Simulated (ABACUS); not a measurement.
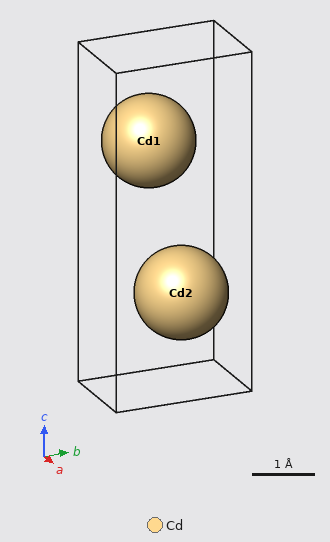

The structure (spheres-only view of the cell of the calculation, seen slightly off an axis; atoms are numbered from 1 in the order of the input).

**Cd: band-structure run**

The run: band-structure run of Cd (P6₃/mmc, 2 atoms in the cell). Method and program: Kohn-Sham DFT of a periodic cell, TPSS, SG15 ONCV 1.2 PBE, no spin polarisation (ABACUS 3.10.1).

The structure derives from an entry of the Crystallography Open Database. It belongs to a series of runs on one base structure; here: bands on the converged density.

The input
```
INPUT_PARAMETERS
suffix              Cd
calculation         nscf
basis_type          pw
pseudo_dir          ./
symmetry            -1
dft_functional      MGGA_X_TPSS+MGGA_C_TPSS
ecutwfc             119.0
pseudo_rcut         10
nspin               1
nbands              30
ks_solver           dav
smearing_method     fd
smearing_sigma      0.00367493
scf_thr             1e-08
scf_nmax            100
mixing_type         broyden
mixing_beta         0.7
mixing_tau          1
init_chg            file
pw_diag_thr         1e-07
out_band            1
kpar                4
```

File STRU
```
ATOMIC_SPECIES
Cd 112.4140 Cd_ONCV_PBE-1.2.upf

LATTICE_CONSTANT
1.8897261246

LATTICE_VECTORS
2.9788700000 0.0000000000 0.0000000000
-1.4894350000 2.5797770946 0.0000000000
0.0000000000 0.0000000000 5.6176500000

ATOMIC_POSITIONS
Direct

Cd
0.0
2
0.6666666667 0.3333333333 0.7500000000 1 1 1
0.3333333333 0.6666666667 0.2500000000 1 1 1
```

File KPT
```
K_POINTS
12
Line
0.00000000 0.00000000 0.00000000 10 // G
0.50000000 0.00000000 0.00000000 10 // M
0.33333333 0.33333333 0.00000000 10 // K
0.00000000 0.00000000 0.00000000 10 // G
0.00000000 0.00000000 0.50000000 10 // A
0.50000000 0.00000000 0.50000000 10 // L
0.33333333 0.33333333 0.50000000 10 // H
0.00000000 0.00000000 0.50000000 1 // A
0.50000000 0.00000000 0.50000000 10 // L
0.50000000 0.00000000 0.00000000 1 // M
0.33333333 0.33333333 0.00000000 10 // K
0.33333333 0.33333333 0.50000000 1 // H
```

Command:
```bash
OMP_NUM_THREADS=1 mpirun -np 4 abacus > log
```

The program's output
```
ABACUS v3.10.1

               Atomic-orbital Based Ab-initio Computation at UStc

 ------------------------------------------------------------------------------------

 READING GENERAL INFORMATION
                           global_out_dir = OUT.Cd/
                           global_in_card = INPUT
                               pseudo_dir = ./
                              orbital_dir =
                                    DSIZE = 4
                                    GSIZE = 1

 READING UNITCELL INFORMATION
                                    ntype = 1
                  lattice constant (Bohr) = 1.88973
              lattice constant (Angstrom) = 1

 READING ATOM TYPE 1
                               atom label = Cd
                      L=0, number of zeta = 1
                      L=1, number of zeta = 1
                      L=2, number of zeta = 1
             number of atom for this type = 2

                        TOTAL ATOM NUMBER = 2
DIRECT COORDINATES
    atom                   x                   y                   z     mag                  vx                  vy                  vz
taud_Cd1            0.6666666667        0.3333333333        0.7500000000  0.0000        0.0000000000        0.0000000000        0.0000000000
taud_Cd2            0.3333333333        0.6666666667        0.2500000000  0.0000        0.0000000000        0.0000000000        0.0000000000

                          Volume (Bohr^3) = 291.33
                             Volume (A^3) = 43.1706

 Lattice vectors: (Cartesian coordinate: in unit of a_0)
             +2.97887                  +0                  +0
             -1.48944            +2.57978                  +0
                   +0                  +0            +5.61765
 Reciprocal vectors: (Cartesian coordinate: in unit of 2 pi/a_0)
            +0.335698           +0.193815                  -0
                   -0            +0.38763                  -0
                   +0                  -0            +0.17801
 The esolver type has been set to : ksdft_pw

                PAO radial cut off (Bohr) = 10

 Read in pseudopotential file is Cd_ONCV_PBE-1.2.upf
                     pseudopotential type = NC
          exchange-correlation functional = PBE
                 nonlocal core correction = 0
                        valence electrons = 20
                                     lmax = 2
                           number of zeta = 0
                     number of projectors = 6
                           L of projector = 0
                           L of projector = 0
                           L of projector = 1
                           L of projector = 1
                           L of projector = 2
                           L of projector = 2
 XC functional updated to : MGGA_X_TPSS+MGGA_C_TPSS
          exchange-correlation functional = MGGA_X_TPSS+MGGA_C_TPSS
     initial pseudo atomic orbital number = 0

 SETUP THE ELECTRONS NUMBER
            electron number of element Cd = 20
      total electron number of element Cd = 40
            AUTOSET number of electrons:  = 40
                           occupied bands = 20
                                   NBANDS = 30
                                   NLOCAL = 18

%%%%%%%%%%%%%%%%%%%%%%%%%%%%%%%%%%%%%%%%%%%%%%%%%%%%%%%%%%%%%%%%%%%%%%%%%%%%%%%%%%%%%%%%%%%%%%%%%%%%%%%%%%
 Warning: the number of valence electrons in pseudopotential > 12 for Cd: [Kr] 4d10 5s2
 Pseudopotentials with additional electrons can yield (more) accurate outcomes, but may be less efficient.
 If you're confident that your chosen pseudopotential is appropriate, you can safely ignore this warning.
%%%%%%%%%%%%%%%%%%%%%%%%%%%%%%%%%%%%%%%%%%%%%%%%%%%%%%%%%%%%%%%%%%%%%%%%%%%%%%%%%%%%%%%%%%%%%%%%%%%%%%%%%%

 SETUP THE PLANE WAVE BASIS
 energy cutoff for charge/potential (unit:Ry) = 476
            fft grid for charge/potential = [ 40, 40, 75 ]
                        fft grid division = [ 1, 1, 1 ]
        big fft grid for charge/potential = [ 40, 40, 75 ]
                                     nbxx = 120000
                                     nrxx = 120000

 SETUP PLANE WAVES FOR CHARGE/POTENTIAL
                    number of plane waves = 51127
                         number of sticks = 1039

 PARALLEL PW FOR CHARGE/POTENTIAL
     PROC   COLUMNS(POT)             PW
        1           1039          51127
 --------------- sum -------------------
        1           1039          51127
                            number of |g| = 2364
                                  max |g| = 43.0483
                                  min |g| = 0

----------- Double Check Mixing Parameters Begin ------------
mixing_type: broyden
mixing_beta: 0.7
mixing_gg0: 1
mixing_gg0_min: 0.1
mixing_ndim: 8
----------- Double Check Mixing Parameters End ------------

 SETUP K-POINTS
                                    nspin = 1
                                   nkstot = 93
K-POINTS DIRECT COORDINATES
 KPOINTS    DIRECT_X    DIRECT_Y    DIRECT_Z  WEIGHT
       1  0.00000000  0.00000000  0.00000000  1.0000
       2  0.05000000  0.00000000  0.00000000  1.0000
       3  0.10000000  0.00000000  0.00000000  1.0000
       4  0.15000000  0.00000000  0.00000000  1.0000
       5  0.20000000  0.00000000  0.00000000  1.0000
       6  0.25000000  0.00000000  0.00000000  1.0000
       7  0.30000000  0.00000000  0.00000000  1.0000
       8  0.35000000  0.00000000  0.00000000  1.0000
       9  0.40000000  0.00000000  0.00000000  1.0000
      10  0.45000000  0.00000000  0.00000000  1.0000
      11  0.50000000  0.00000000  0.00000000  1.0000
      12  0.48333333  0.03333333  0.00000000  1.0000
      13  0.46666667  0.06666667  0.00000000  1.0000
      14  0.45000000  0.10000000  0.00000000  1.0000
      15  0.43333333  0.13333333  0.00000000  1.0000
      16  0.41666666  0.16666666  0.00000000  1.0000
      17  0.40000000  0.20000000  0.00000000  1.0000
      18  0.38333333  0.23333333  0.00000000  1.0000
      19  0.36666666  0.26666666  0.00000000  1.0000
      20  0.35000000  0.30000000  0.00000000  1.0000
      21  0.33333333  0.33333333  0.00000000  1.0000
      22  0.30000000  0.30000000  0.00000000  1.0000
      23  0.26666666  0.26666666  0.00000000  1.0000
      24  0.23333333  0.23333333  0.00000000  1.0000
      25  0.20000000  0.20000000  0.00000000  1.0000
      26  0.16666666  0.16666666  0.00000000  1.0000
      27  0.13333333  0.13333333  0.00000000  1.0000
      28  0.10000000  0.10000000  0.00000000  1.0000
      29  0.06666667  0.06666667  0.00000000  1.0000
      30  0.03333333  0.03333333  0.00000000  1.0000
[... 63 further k points ...]

           k-point number in this process = 24
       minimum distributed K point number = 23

[... K-POINTS CARTESIAN COORDINATES: 24 rows ...]

[... K-POINTS DIRECT COORDINATES: 24 rows ...]

 SETUP PLANE WAVES FOR WAVE FUNCTIONS
     energy cutoff for wavefunc (unit:Ry) = 119
              fft grid for wave functions = [ 40, 40, 75 ]
                    number of plane waves = 7791
                         number of sticks = 301

 PARALLEL PW FOR WAVE FUNCTIONS
     PROC   COLUMNS(POT)             PW
        1            301           7791
 --------------- sum -------------------
        1            301           7791

 SETUP NONLOCAL PSEUDOPOTENTIALS IN PLANE WAVE BASIS
 Cd non-local projectors:
 projector 1 L=0
 projector 2 L=0
 projector 3 L=1
 projector 4 L=1
 projector 5 L=2
 projector 6 L=2
      TOTAL NUMBER OF NONLOCAL PROJECTORS = 36

 Init Non-Local PseudoPotential table :
 Init Non-Local-Pseudopotential done.

                                     npwx = 6414

 -------------------------------------------
 NONSELF-CONSISTENT
 -------------------------------------------
                                 init_chg = file
 try to read charge from file
 Read in the charge density: OUT.Cd//Cd-CHARGE-DENSITY.restart
 try to read kinetic energy density from file
 Read in the kinetic energy density: OUT.Cd//Cd-TAU-DENSITY.restart

 PW ALGORITHM --------------- ION=   1  ELEC=   1--------------------------------

 k(1/93) Iter steps (avg)=29 threshold=1e-07
 k(2/93) Iter steps (avg)=20 threshold=1e-07
 k(3/93) Iter steps (avg)=19 threshold=1e-07

 k(4/93) Iter steps (avg)=19 threshold=1e-07

 k(5/93) Iter steps (avg)=17 threshold=1e-07
 k(6/93) Iter steps (avg)=16 threshold=1e-07
 k(7/93) Iter steps (avg)=16 threshold=1e-07

 k(8/93) Iter steps (avg)=16 threshold=1e-07

 k(9/93) Iter steps (avg)=17 threshold=1e-07
 k(10/93) Iter steps (avg)=20 threshold=1e-07

 k(11/93) Iter steps (avg)=23 threshold=1e-07
 k(12/93) Iter steps (avg)=18 threshold=1e-07
 k(13/93) Iter steps (avg)=15 threshold=1e-07
 k(14/93) Iter steps (avg)=15 threshold=1e-07
 k(15/93) Iter steps (avg)=15 threshold=1e-07
 k(16/93) Iter steps (avg)=15 threshold=1e-07
 k(17/93) Iter steps (avg)=18 threshold=1e-07
 k(18/93) Iter steps (avg)=26 threshold=1e-07
 k(19/93) Iter steps (avg)=20 threshold=1e-07
 k(20/93) Iter steps (avg)=22 threshold=1e-07
 k(21/93) Iter steps (avg)=21 threshold=1e-07
 k(22/93) Iter steps (avg)=44 threshold=1e-07
 k(23/93) Iter steps (avg)=42 threshold=1e-07
 k(24/93) Iter steps (avg)=22 threshold=1e-07
[... levels at 24 k points of this process ...]

 Density error is 0.00000000000
                          Error Threshold = 1.00000000000e-07
----------------------------------------------------------
     Energy           Rydberg                 eV
----------------------------------------------------------
 E_KohnSham     -621.3364055564      -8453.7154904060
 E_KS(sigma->0) -621.3358001447      -8453.7072533568
 E_Harris       -621.3364055564      -8453.7154904060
 E_band         -52.7517589166       -717.7245007880
 E_one_elec     -277.0024754526      -3768.8120262599
 E_Hartree      148.4541436668       2019.8222455785
 E_xc           -55.1294532504       -750.0746918306
 E_Ewald        -437.6574096967      -5954.6345437955
 E_entropy(-TS) -0.0012108235        -0.0164740984
 E_descf        0.0000000000         0.0000000000
 E_exx          0.0000000000         0.0000000000
 E_Fermi        1.2301251077         16.7367107173
----------------------------------------------------------

 charge density convergence is achieved
 final etot is -8453.7154904 eV
 EFERMI = 16.736710717 eV

 STATE ENERGY(eV) AND OCCUPATIONS    NSPIN == 1
 1/24 kpoint (Cartesian) = 0.0000 0.0000 0.0000 (6361 pws)
       1       -86.7711      0.0215054
       2       -86.7700      0.0215054
       3       -47.8435      0.0215054
       4       -47.8435      0.0215054
       5       -47.8414      0.0215054
       6       -47.8414      0.0215054
       7       -47.8372      0.0215054
       8       -47.8177      0.0215054
       9        6.68337      0.0215054
      10        6.95103      0.0215054
      11        7.28026      0.0215054
      12        7.28026      0.0215054
      13        7.33199      0.0215054
      14        7.33199      0.0215054
      15        7.71122      0.0215054
      16        7.85147      0.0215054
      17        7.85147      0.0215054
      18        8.10353      0.0215054
      19        8.10353      0.0215054
      20        13.5260      0.0215054
      21        13.5965      0.0215054
      22        27.0547        0.00000
      23        30.4629        0.00000
      24        31.4427        0.00000
      25        31.5046        0.00000
      26        31.5046        0.00000
      27        31.7686        0.00000
      28        33.1296        0.00000
      29        33.1296        0.00000
      30        35.5372        0.00000

 2/24 kpoint (Cartesian) = 0.016785 0.0096908 0.0000 (6357 pws)
       1       -86.7710      0.0215054
       2       -86.7699      0.0215054
       3       -47.8448      0.0215054
       4       -47.8439      0.0215054
       5       -47.8427      0.0215054
       6       -47.8417      0.0215054
       7       -47.8370      0.0215054
       8       -47.8177      0.0215054
       9        6.71028      0.0215054
      10        6.97771      0.0215054
      11        7.27047      0.0215054
      12        7.30355      0.0215054
      13        7.32280      0.0215054
      14        7.35446      0.0215054
      15        7.76223      0.0215054
      16        7.83244      0.0215054
      17        7.84305      0.0215054
      18        8.06843      0.0215054
      19        8.10413      0.0215054
      20        13.6260      0.0215054
      21        13.6323      0.0215054
      22        27.1402        0.00000
      23        29.8862        0.00000
      24        30.6464        0.00000
      25        30.8943        0.00000
      26        31.4284        0.00000
      27        32.1587        0.00000
      28        33.7307        0.00000
      29        33.7555        0.00000
      30        34.3385        0.00000

 3/24 kpoint (Cartesian) = 0.033570 0.019382 0.0000 (6361 pws)
       1       -86.7707      0.0215054
       2       -86.7696      0.0215054
       3       -47.8486      0.0215054
       4       -47.8465      0.0215054
       5       -47.8449      0.0215054
       6       -47.8427      0.0215054
       7       -47.8363      0.0215054
       8       -47.8176      0.0215054
       9        6.78121      0.0215054
      10        7.03755      0.0215054
      11        7.24618      0.0215054
      12        7.30423      0.0215054
      13        7.37175      0.0215054
      14        7.42021      0.0215054
      15        7.77299      0.0215054
      16        7.81944      0.0215054
      17        7.92997      0.0215054
      18        7.97691      0.0215054
      19        8.10506      0.0215054
      20        13.7431      0.0215054
      21        13.9160      0.0215054
      22        27.3921        0.00000
      23        28.1521        0.00000
      24        29.8897        0.00000
      25        30.2872        0.00000
      26        31.3728        0.00000
      27        32.3580        0.00000
      28        32.6023        0.00000
      29        33.6361        0.00000
      30        33.9600        0.00000

 4/24 kpoint (Cartesian) = 0.050355 0.029072 0.0000 (6375 pws)
       1       -86.7702      0.0215054
       2       -86.7691      0.0215054
       3       -47.8544      0.0215054
       4       -47.8524      0.0215054
       5       -47.8465      0.0215054
       6       -47.8441      0.0215054
       7       -47.8351      0.0215054
       8       -47.8175      0.0215054
       9        6.85454      0.0215054
      10        7.09136      0.0215054
      11        7.20300      0.0215054
      12        7.33015      0.0215054
      13        7.47976      0.0215054
      14        7.52421      0.0215054
      15        7.66678      0.0215054
      16        7.78459      0.0215054
      17        7.86352      0.0215054
      18        8.10469      0.0215054
      19        8.24165      0.0215054
      20        13.9389      0.0215054
      21        14.3715      0.0215054
      22        26.2633    3.85524e-85
      23        27.7901        0.00000
      24        28.8840        0.00000
      25        29.9470        0.00000
      26        30.8651        0.00000
      27        30.9228        0.00000
      28        31.9548        0.00000
      29        33.0387        0.00000
      30        33.5461        0.00000

 5/24 kpoint (Cartesian) = 0.067140 0.038763 0.0000 (6399 pws)
       1       -86.7695      0.0215054
       2       -86.7686      0.0215054
       3       -47.8617      0.0215054
       4       -47.8597      0.0215054
       5       -47.8485      0.0215054
       6       -47.8460      0.0215054
       7       -47.8336      0.0215054
       8       -47.8174      0.0215054
       9        6.85657      0.0215054
      10        7.08610      0.0215054
      11        7.22423      0.0215054
      12        7.42280      0.0215054
      13        7.51901      0.0215054
      14        7.61910      0.0215054
      15        7.65820      0.0215054
      16        7.74312      0.0215054
      17        7.75614      0.0215054
      18        8.10194      0.0215054
      19        8.71093      0.0215054
      20        14.2347      0.0215054
      21        14.9645      0.0215054
      22        24.3823    8.38776e-69
      23        27.9441        0.00000
      24        28.2008        0.00000
      25        29.0028        0.00000
      26        29.4563        0.00000
      27        29.9803        0.00000
      28        31.8977        0.00000
      29        32.2195        0.00000
      30        32.9456        0.00000

 6/24 kpoint (Cartesian) = 0.083924 0.048454 0.0000 (6383 pws)
       1       -86.7689      0.0215054
       2       -86.7680      0.0215054
       3       -47.8699      0.0215054
       4       -47.8679      0.0215054
       5       -47.8508      0.0215054
       6       -47.8480      0.0215054
       7       -47.8319      0.0215054
       8       -47.8174      0.0215054
       9        6.79336      0.0215054
      10        7.00192      0.0215054
      11        7.34221      0.0215054
      12        7.35623      0.0215054
      13        7.55553      0.0215054
      14        7.65819      0.0215054
      15        7.69947      0.0215054
      16        7.77795      0.0215054
      17        7.81092      0.0215054
      18        8.09679      0.0215054
      19        9.33490      0.0215054
      20        14.6487      0.0215054
      21        15.6707      0.0215054
      22        22.5504    6.84614e-53
      23        27.0975        0.00000
      24        27.2643        0.00000
      25        27.4698        0.00000
      26        29.3506        0.00000
      27        29.6975        0.00000
      28        31.5203        0.00000
      29        31.9746        0.00000
      30        32.0450        0.00000

[... levels at 18 further k points ...]

 --------------------------------------------
 !FINAL_ETOT_IS -8453.715490405972 eV
 --------------------------------------------

 Output bands in file: OUT.Cd/BANDS_1.dat
```

Standard output
```
ABACUS v3.10.1

               Atomic-orbital Based Ab-initio Computation at UStc

 dft_functional readin is: MGGA_X_TPSS+MGGA_C_TPSS
 dft_functional in pseudopot file is: PBE
 Please make sure this is what you need

%%%%%%%%%%%%%%%%%%%%%%%%%%%%%%%%%%%%%%%%%%%%%%%%%%%%%%%%%%%%%%%%%%%%%%%%%%%%%%%%%%%%%%%%%%%%%%%%%%%%%%%%%
 Warning: the number of valence electrons in pseudopotential > 12 for Cd: [Kr] 4d10 5s2
 Pseudopotentials with additional electrons can yield (more) accurate outcomes, but may be less efficient.
 If you're confident that your chosen pseudopotential is appropriate, you can safely ignore this warning.
%%%%%%%%%%%%%%%%%%%%%%%%%%%%%%%%%%%%%%%%%%%%%%%%%%%%%%%%%%%%%%%%%%%%%%%%%%%%%%%%%%%%%%%%%%%%%%%%%%%%%%%%%

 UNIFORM GRID DIM        : 40 * 40 * 75
 UNIFORM GRID DIM(BIG)   : 40 * 40 * 75
func,idMGGA_X_TPSS 202
func,idMGGA_C_TPSS 231
 ---------------------------------------------------------
 ---------------------------------------------------------
 SPIN    KPOINTS         PROCESSORS  THREADS
 1       93              4           4
 ---------------------------------------------------------
 Use plane wave basis
 ---------------------------------------------------------
 ELEMENT NATOM       XC
 Cd      2
 ---------------------------------------------------------
 Initial plane wave basis and FFT box
 ---------------------------------------------------------
 -------------------------------------------
 NONSELF-CONSISTENT :
 -------------------------------------------
 START CHARGE      : file
 ITER       ETOT/eV          EDIFF/eV         DRHO         DKIN     TIME/s
 DA1     -8.45371549e+03   0.00000000e+00   0.0000e+00   0.0000e+00  63.30
```

Key numbers

```csv
quantity,value
outcome,converged
space group (tolerance 0.01 Å),P6₃/mmc (194)
electrons treated,40
Fermi energy of the self-consistent step,17.046 eV
hardware,"4 threads of Intel Xeon (Granite Rapids), 16 GiB of memory available, shared host"
wall time,64 s (CPU time 4.3 min)
peak memory,0.76 GiB
```
